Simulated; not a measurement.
## V_N (site 1) (+2) in a 120-atom cell of Be3N2 (P6_3/mmc)

Aim: the structure, spin and electronic states of V_N (site 1) in Be3N2 (P6_3/mmc) with charge +2. The model is a cell of 120 host atoms with 1 N taken out.

Method: plane-wave PAW DFT, PBEsol; relaxation and single points of a defect supercell at fixed charge in a uniform background.

**1. The structure**

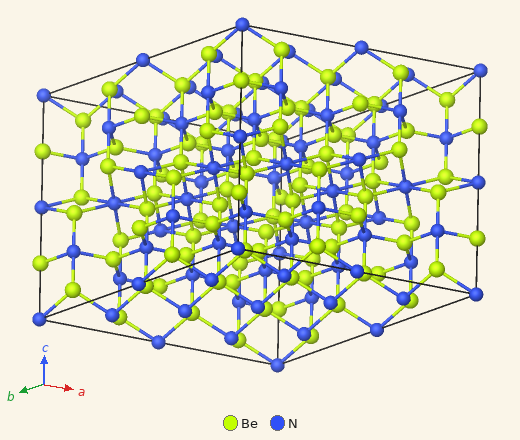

The cell as given, from a free direction (beryllium green, nitrogen blue). Some periodic images of atoms are drawn too.

The cell holds 119 atoms: 72 Be and 47 N. Cell: a = 9.829 Å, b = 9.829 Å, c = 9.710 Å, α = 90.0°, β = 90.0°, γ = 120.0°. It derives from Be3N2 (space group P6_3/mmc). Nearest the centre at fractional (0.500, 0.500, 0.500): Be42 at 1.81 Å, Be95 at 1.81 Å, Be94 at 1.81 Å, Be70 at 1.81 Å, Be101 at 1.81 Å, Be6 at 1.81 Å, Be103 at 2.43 Å, Be106 at 2.43 Å. The cell carries charge +2.

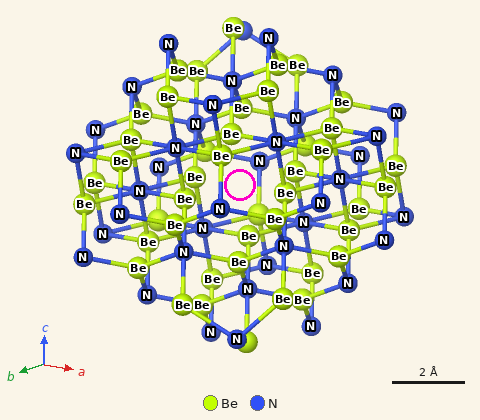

The atoms within 5 Å of the centre. A ring marks the centre wherever it is empty.

The host's dielectric constants go in as inputs: (4.54, 4.54, 5.47) for the electrons alone, (11.71, 11.71, 32.82) with the ions, from a response run on this crystal (DFPT, PBEsol) at that run's own cell.

The cell's shortest repeat is 9.7 Å.

Spin is on, and the cell's moment is fixed at 1 μB.

**2. Relaxing the atoms, PBEsol**

Each atom starts 0.05 Å or so off its site in a random direction: a symmetric start keeps its symmetry, and would miss off-centre moves and Jahn–Teller distortions. Forces are taken at one point at (¼, ¼, ¼). The cell holds 2 electrons fewer than the neutral one, with a uniform background that keeps it neutral on the whole. The electron count is odd, so at least one spin is unpaired; this run locks the moment at 1 μB.

Input file qp2_M1.relax/input.yaml:

```yaml
crystal:
  lattice:
    - [4.25594168, 2.45716908, 0.0]
    - [-4.25594168, 2.45716908, 0.0]
    - [0.0, 0.0, 9.71005664]
  atoms:
    - { symbol: Be, position: [0.0, 0.66666667, 0.07824696] }
    - { symbol: Be, position: [0.33333333, 0.33333333, 0.07824696] }
    - { symbol: Be, position: [0.66666667, 0.0, 0.07824696] }
    - { symbol: Be, position: [0.0, 0.33333333, 0.57824696] }
    - { symbol: Be, position: [0.33333333, 0.0, 0.57824696] }
    - { symbol: Be, position: [0.66666667, 0.66666667, 0.57824696] }
    - { symbol: Be, position: [0.0, 0.33333333, 0.92175304] }
    - { symbol: Be, position: [0.33333333, 0.0, 0.92175304] }
    - { symbol: Be, position: [0.66666667, 0.66666667, 0.92175304] }
    - { symbol: Be, position: [0.0, 0.66666667, 0.42175304] }
    - { symbol: Be, position: [0.33333333, 0.33333333, 0.42175304] }
    - { symbol: Be, position: [0.66666667, 0.0, 0.42175304] }
    - { symbol: Be, position: [0.0, 0.0, 0.25] }
    - { symbol: Be, position: [0.33333333, 0.66666667, 0.25] }
    - { symbol: Be, position: [0.66666667, 0.33333333, 0.25] }
    - { symbol: Be, position: [0.0, 0.0, 0.75] }
    - { symbol: Be, position: [0.33333333, 0.66666667, 0.75] }
    - { symbol: Be, position: [0.66666667, 0.33333333, 0.75] }
    - { symbol: "N", position: [0.0, 0.0, 0.0] }
    - { symbol: "N", position: [0.33333333, 0.66666667, 0.0] }
    - { symbol: "N", position: [0.66666667, 0.33333333, 0.0] }
    - { symbol: "N", position: [0.0, 0.0, 0.5] }
    - { symbol: "N", position: [0.33333333, 0.66666667, 0.5] }
    - { symbol: "N", position: [0.66666667, 0.33333333, 0.5] }
    - { symbol: "N", position: [0.0, 0.66666667, 0.25] }
    - { symbol: "N", position: [0.33333333, 0.33333333, 0.25] }
    - { symbol: "N", position: [0.66666667, 0.0, 0.25] }
    - { symbol: "N", position: [0.0, 0.33333333, 0.75] }
    - { symbol: "N", position: [0.33333333, 0.0, 0.75] }
    - { symbol: "N", position: [0.66666667, 0.66666667, 0.75] }
  supercell: [2, 2, 1]
  defects: [{ vacancy: 111 }]
total_charge: 2
basis:
  ecutwfc: 420
  xc_grid: 2
hamiltonian:
  xc: pbesol
kpoints:
  mp_grid: { grid: [1, 1, 1], shift: [0.25, 0.25, 0.25] }
magnetization:
  spin_polarized: true
  initial_magnetization: 1
  spin_locking: { lock_magnetization: hard }
scf:
  occupations: { method: fixed }
  max_iter: 100
output:
  forces: true
  charged_corrections:
    epsilon: [4.54, 4.54, 5.47]
    static_epsilon: [11.71, 11.71, 32.82]
relax:
  f_tol: 0.02
  max_steps: 80
  random_displacement: { amplitude: 0.05, seed: 2718 }
checkpoint:
  write: "../qp2_M1.relax.run"
  compress: false
  write_wavefunctions: true
  write_every: 100000
```

Command:

```console
$ dft run input.yaml --threads 4 --pin off --max-ram 7536MiB --backend cpu --events-out ev --progress --plain --runs-dir out
```

Numbers of over 12 decimals in the logs are rounded to 6 here.

Output:

```text
[... repeated set-up lines and file paths are left out, and long positions are rounded to six places ...]
Engine: dft, aarch64-unknown-linux-gnu
Pseudopotentials: kind: paw
Pseudopotential: Be, paw, valence charge 2, recommended cutoff 420 eV (normal), Be.paw
Pseudopotential: N, paw, valence charge 5, recommended cutoff 420 eV (normal), N.paw
Functional definition: PBEsol
  exchange = pbesol_x
  correlation = pbesol_c
Crystal: 119 atoms, lattice volume = 812.349 Å³
Basis set: ecut = 420 eV, 15933 PW (Γ), exchange–correlation on 144×144×144 points (8 copies of the dense FFT grid, shifted against one another)
Bands: 308, of which v1, the nominal top of the filled ones, is band 189 counted from 1 (188 counted from 0)
Symmetry: 1 space group operations
k-points: 1
Non-local potential: Be, projectors of the file, l = 0: 2, l = 1: 2, l = 2: 1
Non-local potential: N, projectors of the file, l = 0: 2, l = 1: 2, l = 2: 1
PAW form: soft (Blöchl's): semilocal exchange-correlation on the pseudo side does not see the compensation charge
PAW frozen core: Be, regenerated for the run's functional, and the local potential with it (the file was generated under x = pbe(κ = 0.804, μ = 0.219515), c = pbe(β = 0.066725))
PAW frozen core: N, regenerated for the run's functional, and the local potential with it (the file was generated under x = pbe(κ = 0.804, μ = 0.219515), c = pbe(β = 0.066725))
PAW one-centre angular grid: Be, 110 points (default); XC on 64 Gauss nodes
PAW one-centre angular grid: N, 110 points (default); XC on 64 Gauss nodes
Initial density: superposition of atomic densities (chi_scale 0.1, normalization cell, long waves kept (reshape's long-wave potential 0.25 eV rms))
Starting moments: Σ|m| = 1 μB on 119 of 119 sites
Initial wavefunctions: pseudopotential atomic-orbital guess
Functional: x = pbesol(κ = 0.804, μ = 0.123457), c = pbesol(β = 0.046)
SCF iter   1: F=—  HF=-24483.256700 eV  |F-HF|=—  |Δ(HF+E_count)|=         —  Δρ=6.27e-2 (↑6.21e-2 ↓6.27e-2)  dr2=1.51e2  dr2_m=4.87e-2  M=1.000 μB ∫|m|=1.001 μB  β_m=0.30  ethr=3.10e-3  ⟨swp⟩=6.0  Hψ=2266  notcnv=0  defer=232
preconditioner: auto → Resta (q_TF=auto, 2.401 Å⁻¹)  ε∞=3.4  [insulator: Δε(μ)=1.050 eV  Ē_g=16.319 eV  n_scr=198 (ndim 8)  ℏωp=25.3 eV  f_vac=0.000  ε∞_Penn≈3.4]
spin=Collinear: Resta preconditioning applied to the charge; magnetization (m = ρ↑ − ρ↓) channel mixes plain (no charge-response kernel on spin).
SCF iter   2: F=—  HF=-24448.074176 eV  |F-HF|=—  |Δ(HF+E_count)|=    3.52e1  Δρ=3.14e-2 (↑3.14e-2 ↓3.14e-2)  dr2=3.89e1  dr2_m=1.39e-2  M=1.000 μB ∫|m|=1.002 μB  β_m=0.44  ethr=3.10e-3  ⟨swp⟩=2.5  Hψ=1015  notcnv=0  defer=232
SCF iter   3: F=—  HF=-24438.403043 eV  |F-HF|=—  |Δ(HF+E_count)|=    9.67e0  Δρ=1.34e-2 (↑1.27e-2 ↓1.34e-2)  dr2=4.02e0  dr2_m=3.77e-2  M=1.000 μB ∫|m|=1.048 μB  β_m=0.71  ethr=3.10e-3  ⟨swp⟩=2.5  Hψ=873  notcnv=0  defer=234
SCF iter   4: F=—  HF=-24438.085352 eV  |F-HF|=—  |Δ(HF+E_count)|=   3.18e-1  Δρ=7.84e-3 (↑4.44e-3 ↓7.84e-3)  dr2=2.88e0  dr2_m=4.85e-2  M=1.000 μB ∫|m|=1.124 μB  β_m=0.58  ethr=1.07e-3  ⟨swp⟩=4.0  Hψ=954  notcnv=0  defer=235
SCF iter   5: F=—  HF=-24437.768847 eV  |F-HF|=—  |Δ(HF+E_count)|=   3.17e-1  Δρ=1.29e-3 (↑1.12e-3 ↓1.29e-3)  dr2=6.96e-2  dr2_m=1.56e-3  M=1.000 μB ∫|m|=1.104 μB  β_m=0.69  ethr=7.65e-4  ⟨swp⟩=3.0  Hψ=640  notcnv=0  defer=235
SCF iter   6: F=—  HF=-24437.768374 eV  |F-HF|=—  |Δ(HF+E_count)|=   4.72e-4  Δρ=7.70e-4 (↑5.49e-4 ↓7.70e-4)  dr2=1.85e-2  dr2_m=4.01e-4  M=1.000 μB ∫|m|=1.114 μB  β_m=0.66  ethr=1.85e-5  ⟨swp⟩=3.0  Hψ=827  notcnv=0  defer=235
SCF iter   7: F=—  HF=-24437.767529 eV  |F-HF|=—  |Δ(HF+E_count)|=   8.45e-4  Δρ=4.50e-4 (↑2.29e-4 ↓4.50e-4)  dr2=6.45e-3  dr2_m=1.86e-4  M=1.000 μB ∫|m|=1.117 μB  β_m=0.58  ethr=4.92e-6  ⟨swp⟩=2.0  Hψ=688  notcnv=0  defer=235
SCF iter   8: F=—  HF=-24437.766936 eV  |F-HF|=—  |Δ(HF+E_count)|=   5.93e-4  Δρ=1.12e-4 (↑1.05e-4 ↓1.12e-4)  dr2=2.88e-4  dr2_m=5.91e-6  M=1.000 μB ∫|m|=1.118 μB  β_m=0.61  ethr=1.71e-6  ⟨swp⟩=1.5  Hψ=539  notcnv=0  defer=235
SCF iter   9: F=—  HF=-24437.766981 eV  |F-HF|=—  |Δ(HF+E_count)|=   4.49e-5  Δρ=4.41e-5 (↑4.13e-5 ↓4.41e-5)  dr2=4.90e-5  dr2_m=8.04e-7  M=1.000 μB ∫|m|=1.118 μB  β_m=0.65  ethr=7.63e-8  ⟨swp⟩=2.0  Hψ=680  notcnv=0  defer=235
SCF iter  10: F=—  HF=-24437.766993 eV  |F-HF|=—  |Δ(HF+E_count)|=   1.27e-5  Δρ=1.14e-5 (↑1.07e-5 ↓1.14e-5)  dr2=4.23e-6  dr2_m=7.07e-8  M=1.000 μB ∫|m|=1.119 μB  β_m=0.66  ethr=2.65e-9  ⟨swp⟩=3.0  Hψ=1362  notcnv=0
SCF iter  11: F=-24437.766993 eV  HF=-24437.766994 eV  |F-HF|=2.38e-7  |Δ(HF+E_count)|=   3.33e-7  Δρ=4.94e-6 (↑3.22e-6 ↓4.94e-6)  dr2=5.12e-7  dr2_m=2.65e-8  M=1.000 μB ∫|m|=1.119 μB  ethr=1.12e-9  ⟨swp⟩=2.0  Hψ=1001  notcnv=0
SCF 1 converged in 11 iterations: F = -24437.766993 eV  dr2 = 5.12e-7
  greatest PAW one-centre occupation: 0.789 electrons in one spin orbital (limit 2), on the N atom at site 26 (counted from 0), in its partial waves of l = 0
relax step   1: F+E_penalty+E_count = -24437.76699347 eV  Δ(F+E_penalty+E_count) = +0.000e0 eV  max|allowed force component| = 2.118e0 eV/Å  Δτ_max = 0.0000 Å  (11 SCF iters, dr2 threshold 1.00e-5 eV, accepted)
[... the SCF cycles and remarks between the steps are left out from here to the last step ...]
relax step   2: F+E_penalty+E_count = -24440.04149949 eV  Δ(F+E_penalty+E_count) = -2.275e0 eV  max|allowed force component| = 1.441e0 eV/Å  Δτ_max = 0.0877 Å  (12 SCF iters, dr2 threshold 1.00e-4 eV, accepted)
relax step   3: F+E_penalty+E_count = -24441.82841603 eV  Δ(F+E_penalty+E_count) = -1.787e0 eV  max|allowed force component| = 6.791e-1 eV/Å  Δτ_max = 0.1950 Å  (7 SCF iters, dr2 threshold 1.00e-4 eV, accepted)
relax step   4: F+E_penalty+E_count = -24442.01211300 eV  Δ(F+E_penalty+E_count) = -1.837e-1 eV  max|allowed force component| = 1.382e-1 eV/Å  Δτ_max = 0.0316 Å  (5 SCF iters, dr2 threshold 1.00e-4 eV, accepted)
relax step   5: F+E_penalty+E_count = -24442.04585854 eV  Δ(F+E_penalty+E_count) = -3.375e-2 eV  max|allowed force component| = 3.794e-2 eV/Å  Δτ_max = 0.0498 Å  (6 SCF iters, dr2 threshold 1.19e-6 eV, accepted)
SCF iter   1: F=—  HF=-24442.046943 eV  |F-HF|=—  |Δ(HF+E_count)|=         —  Δρ=1.36e-4 (↑1.34e-4 ↓1.36e-4)  dr2=9.07e-4  dr2_m=5.12e-7  M=1.000 μB ∫|m|=1.033 μB  β_m=0.30  ethr=2.16e-6  ⟨swp⟩=5.0  Hψ=1145  notcnv=0  defer=235
SCF iter   2: F=—  HF=-24442.046797 eV  |F-HF|=—  |Δ(HF+E_count)|=   1.47e-4  Δρ=9.03e-5 (↑8.94e-5 ↓9.03e-5)  dr2=3.69e-4  dr2_m=2.65e-7  M=1.000 μB ∫|m|=1.033 μB  β_m=0.56  ethr=2.41e-7  ⟨swp⟩=1.0  Hψ=632  notcnv=0  defer=235
SCF iter   3: F=—  HF=-24442.046696 eV  |F-HF|=—  |Δ(HF+E_count)|=   1.01e-4  Δρ=1.90e-5 (↑1.88e-5 ↓1.90e-5)  dr2=1.15e-5  dr2_m=1.50e-8  M=1.000 μB ∫|m|=1.033 μB  β_m=0.59  ethr=9.79e-8  ⟨swp⟩=2.0  Hψ=670  notcnv=0  defer=228
SCF iter   4: F=—  HF=-24442.046605 eV  |F-HF|=—  |Δ(HF+E_count)|=   9.06e-5  Δρ=6.20e-6 (↑6.20e-6 ↓6.18e-6)  dr2=1.24e-6  dr2_m=1.89e-9  M=1.000 μB ∫|m|=1.033 μB  β_m=0.70  ethr=3.06e-9  ⟨swp⟩=2.0  Hψ=652  notcnv=0  defer=228
SCF iter   5: F=-24442.046605 eV  HF=-24442.046605 eV  |F-HF|=1.04e-8  |Δ(HF+E_count)|=   2.95e-7  Δρ=1.18e-6 (↑1.14e-6 ↓1.18e-6)  dr2=2.90e-8  dr2_m=1.12e-10  M=1.000 μB ∫|m|=1.033 μB  ethr=2.65e-11  ⟨swp⟩=2.0  Hψ=1669  notcnv=0
SCF 6 converged in 5 iterations: F = -24442.046605 eV  dr2 = 2.90e-8
relax step   6: F+E_penalty+E_count = -24442.04660493 eV  Δ(F+E_penalty+E_count) = -7.464e-4 eV  max|allowed force component| = 5.394e-3 eV/Å  Δτ_max = 0.0059 Å  (5 SCF iters, accepted)
NSCF: frozen V_eff on 1 k-points
the band table was solved once a step of the walk had ended and its energy, with any forces and stress, was formed, with the checks that follow a solve (3337 applications of the Hamiltonian). They found nothing against the state; [...]
SCF converged after 5 iterations
Magnetization: 1.0000 μB (189.0000 up, 188.0000 down)
Absolute magnetization: 1.0340 μB (∫|ρ↑−ρ↓|, with the PAW one-centre terms)
Spin contamination: 0.0022 ħ² per cell (⟨S²⟩ above its minimum at these occupations)
Per-site moments (μB) at R_I (Å): [(4.375903786905285e-5, 0.686216), (-1.048989808715973e-5, 0.685375), (4.348047201116402e-5, 0.686196), [... 116 left out ...]
Free energy (F): -24442.046605 eV
Harris-Foulkes:  -24442.046605 eV  (|F-HF|=1.04e-8)
Internal energy: -24442.046605 eV  (E = F + TS)
E sigma→0 (E₀):  -24442.046605 eV
Fermi energy:    8.407381 (↑ 8.407381, ↓ 7.529008) eV
--- Per-component energies (eV) ---
  E_band       = 619.771199
  E_kinetic    = 7806.182131
  E_local      = -9933.392284  (includes V_loc(G=0)·N_el)
  E_nonlocal   = 2472.874947
  E_hartree    = 3212.866977
  E_xc         = -4255.264080
  E_vxc        = -5130.421243  (∫ρ·V_xc dr)
  E_paw        = -9897.280273  (= ΣΔE_a)
  E_vpaw       = -1021.212098  (= ΣTr[D̂ρ^β])
  E_aug_tail   = 0.004536  (compensation charges beyond the density's cutoff)
  E_ewald      = -13850.045460
  E_core_change = 2.006900  (= ΣΔE_core)
  E_smearing   = -0.000000  (= −TS)
  E_closure    = -0.000000  (closes the sum)
  E_deformation_potential = 37.102735  (in the stress; not in F)
  Σ components = -24442.046605   (vs F -24442.046605, Δ=0.00e0)
--- Forces (eV/Å), atoms counted from 1 ---
  atom   1  Be    -0.00083938    -0.00130048    -0.00024338
  atom   2  Be     0.00014794    -0.00011522    -0.00181785
  [... 3 atoms left out ...]
  atom   6  Be     0.00100690     0.00040908    -0.00086993
  [... 35 atoms left out ...]
  atom  42  Be    -0.00436127    -0.00127069    -0.00004336
  [... 11 atoms left out ...]
  atom  54  N      0.00133548    -0.00060968    -0.00009158
  [... 15 atoms left out ...]
  atom  70  Be    -0.00144714    -0.00157225     0.00066524
  [... 12 atoms left out ...]
  atom  83  N      0.00055686    -0.00019937     0.00007753
  [... 10 atoms left out ...]
  atom  94  Be    -0.00304465     0.00292537     0.00173660
  atom  95  Be     0.00348925     0.00201237     0.00024415
  [... 5 atoms left out ...]
  atom 101  Be     0.00083634     0.00385415    -0.00236501
  [... 1 atom left out ...]
  atom 103  Be     0.00059552     0.00034168    -0.00110989
  [... 2 atoms left out ...]
  atom 106  Be     0.00022213     0.00031745     0.00251197
  [... 13 atoms left out ...]
  max |Σ_I F_I| component: 1.27e-5 eV/Å
--- Charged-cell corrections in eV (Makov–Payne, q = +2.000 e, ε = [11.710, 11.710, 32.820]) ---
  F (periodic)     = -24442.046605  (uncorrected; the corrections below are reported, never added to it)
  E_corr1          = +0.497151  (monopole, q²α_M/2ε̄L, of the cell on which ε is isotropic)
  F Makov-Payne    = -24441.549453  (F + E_corr1; no measured alignment; for a localised charge, not one spread in a band: unchecked)
  no potential alignment in this run, which stands beside a crystal: run the host's input off dft write-host-input, and read the two finished runs by dft place-levels (neither reads a slab, a wire or a sheet, whose cell leaves a vacuum)
--- Band table (eV) ---
  k-point 0 ↑: bands = ["-8.2742", "-8.0086", "-8.0062", "-7.9107", [... 300 left out ...] "19.3887", "19.4164", "19.4342", "19.4475"]
  k-point 0 ↓: bands = ["-8.2657", "-7.9983", "-7.9977", "-7.8992", [... 300 left out ...] "19.3992", "19.4339", "19.4568", "19.4579"]
--- Relaxed structure (6 steps of the walk, 6 accepted, 0 SCFs on fresh bases) ---
  F+E_penalty+E_count = -24442.04660493 eV   max|allowed force component| = 5.394e-3 eV/Å
  atoms:
    - { symbol: Be, position: [-0.000704, 0.332968, 0.078196] }
    - { symbol: Be, position: [0.165650, 0.165611, 0.076795] }
    [... 3 atoms left out ...]
    - { symbol: Be, position: [0.309721, 0.309705, 0.584502] }
    [... 35 atoms left out ...]
    - { symbol: Be, position: [0.309940, 0.500294, 0.416335] }
    [... 11 atoms left out ...]
    - { symbol: N, position: [0.334697, 0.665632, 0.500461] }
    [... 15 atoms left out ...]
    - { symbol: Be, position: [0.500325, 0.309710, 0.416299] }
    [... 12 atoms left out ...]
    - { symbol: N, position: [0.665726, 0.334584, 0.500361] }
    [... 10 atoms left out ...]
    - { symbol: Be, position: [0.500137, 0.690388, 0.584412] }
    - { symbol: Be, position: [0.690454, 0.499920, 0.584430] }
    [... 5 atoms left out ...]
    - { symbol: Be, position: [0.690617, 0.690461, 0.416297] }
    [... 1 atom left out ...]
    - { symbol: Be, position: [0.500246, 0.500142, 0.251128] }
    [... 2 atoms left out ...]
    - { symbol: Be, position: [0.500167, 0.500070, 0.749649] }
    [... 13 atoms left out ...]
```

The job ended after 3.2 min (4 threads of Arm Neoverse V1, shared host; peak memory 2.9 GiB; 13 min of CPU time).

The steps of the relaxation:

| step | energy less that of the first step (eV) | largest force component (eV/Å) |
| --- | --- | --- |
| 1 | 0.0000 | 2.1180 |
| 2 | -2.2745 | 1.4406 |
| 3 | -4.0614 | 0.6791 |
| 4 | -4.2451 | 0.1382 |
| 5 | -4.2789 | 0.0379 |
| 6 | -4.2796 | 0.0054 |

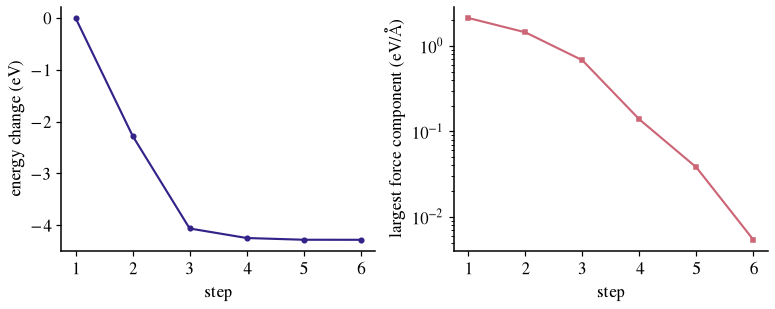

Energy and largest force along the relaxation.

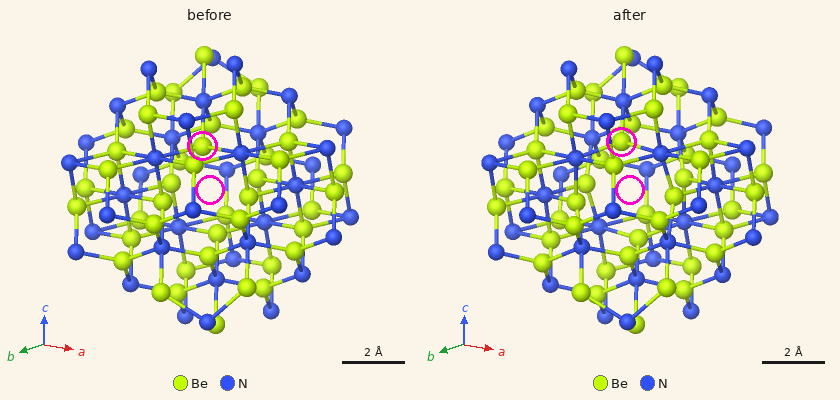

Before and after: the atoms that start within 5 Å of the centre. Be6, which moves most, is ringed if it is among them. A ring with no atom in it marks the empty centre.

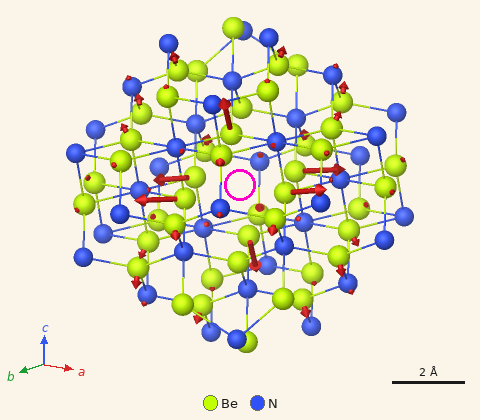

Displacements in the relaxation from the typed sites near the centre, exaggerated, the mean shift taken out; the longest in the cell stands for 0.24 Å. A ring marks the centre wherever it is empty.

The atoms that moved most (Å, from the sites as typed, ahead of the random displacement, the mean shift of all atoms taken out):

| atom | dx | dy | dz | length |
| --- | --- | --- | --- | --- |
| Be6 | -0.001 | -0.234 | 0.057 | 0.241 |
| Be70 | 0.203 | -0.116 | -0.057 | 0.241 |
| Be101 | 0.000 | 0.233 | -0.057 | 0.240 |
| Be42 | -0.203 | -0.115 | -0.056 | 0.240 |
| Be95 | 0.202 | 0.115 | 0.056 | 0.239 |
| Be94 | -0.202 | 0.116 | 0.056 | 0.239 |
| Be45 | -0.009 | 0.014 | -0.067 | 0.069 |
| Be17 | -0.017 | -0.001 | 0.066 | 0.068 |

The largest force component ends at 0.0054 eV/Å, within the tolerance of 0.02 eV/Å. The energy fell by 4.28 eV, counted from the randomly displaced start.

The atoms nearest to the centre after the run:

| atom | distance (Å) |
| --- | --- |
| Be42 | 2.038 |
| Be70 | 2.041 |
| Be101 | 2.042 |
| Be94 | 2.042 |
| Be6 | 2.042 |
| Be95 | 2.044 |
| Be103 | 2.417 |
| Be106 | 2.424 |

[end of part 1 of 2]

[Logs are printed without paths, hosts, clocks, repeated set-up lines and the standing remarks that a program may print on its own settings, such as how far it seeks lower states.]

[Hosts, paths, dates, database ids (printed as entryN), source tags and the programs' standing remarks are cut or masked in the printed files.]

[A defect's name tells the site on which it was built; relaxed atoms can leave that site.]

[For some hosts the program warned that the k-mesh of the response run may be too coarse for force constants and the static dielectric constant; such warnings are not shown here.]
